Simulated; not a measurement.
# How the lattice of YHg takes up heat

YHg, cubic, space group Pm3̄m (No. 221); a = 3.666 Å. The phonons behind the curve were computed with PBEsol from force constants that density-functional perturbation theory gave on 4 × 4 × 4 wavevectors (a plane-wave cutoff of 420 eV and 12 × 12 × 12 k-points), at the computed lattice constants.

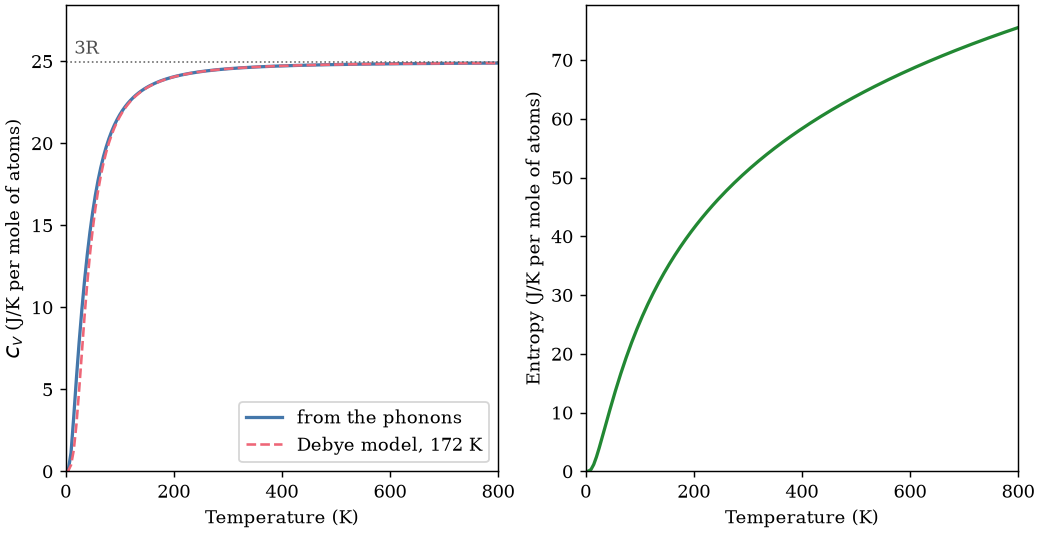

At 300 K the heat capacity is 24.5 J/K per mole of atoms, 98 % of the classical 3R = 24.9. Half of 3R is reached at 38 K and 90 % at 116 K. The highest phonon frequency is 154 cm⁻¹, which corresponds to 222 K: far below that temperature the stiffest modes are hardly excited. The dashed line is a Debye model with 172 K, taken from the second moment of the spectrum. It departs most near 25 K, where it is 2.9 J/K lower than the sum over the computed modes. The vibrational entropy at 300 K is 51.2 J/K per mole of atoms. The calculation is harmonic and at constant volume, so a measured heat capacity at constant pressure lies somewhat higher at high temperature.

Measured cost: 7.6 min on 4 threads of Arm Neoverse V1, shared host (DFPT phonons, PBEsol, YHg, 2 atoms, k-mesh 12×12×12, cutoff 420 eV, q-mesh 4×4×4).
